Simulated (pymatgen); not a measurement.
# Two forms of NClO told apart by their powder lines

NClO is shown here in two structures: orthorhombic Pnma with a = 11.391 Å, b = 5.060 Å and c = 3.972 Å, and monoclinic P2₁/c with a = 6.339 Å, b = 6.101 Å, c = 7.648 Å and β = 122.5°; both cells were computed by DFT. Both patterns are computed, not measured: kinematic X-ray intensities for X-rays of 0.7293 Å from 1° to 19°, with the atoms at rest and neutral spherical atoms. Lines under 1 % of the strongest are left out.

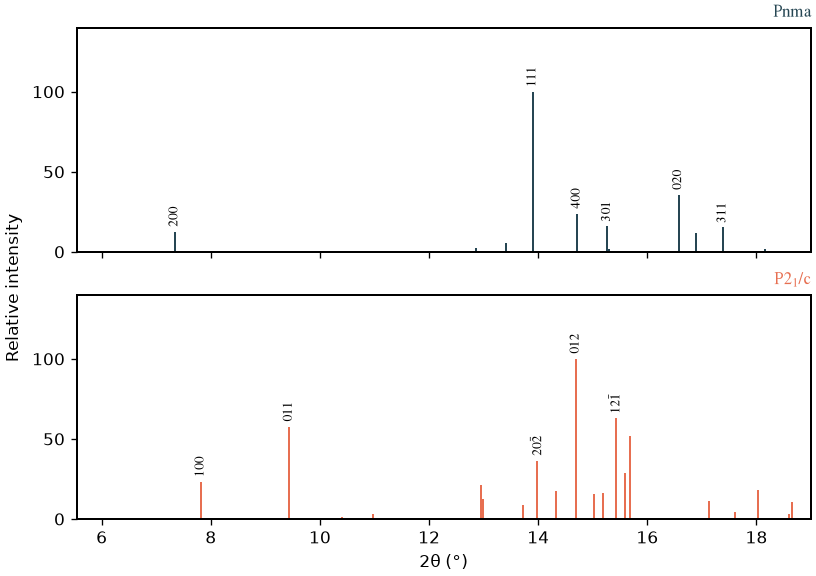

A line at 9.44° (58 %) points to P2₁/c: Pnma has none within 0.6° of it. The Pnma form takes 19.1 Å³ an atom, the P2₁/c form 20.8 Å³. The simulation doesn't tell which of the two is stable.

What the underlying runs cost (pymatgen, X-ray powder pattern, NClO): 2 runs, 1.6 s each, on 1 thread of Arm Neoverse V1, shared host.
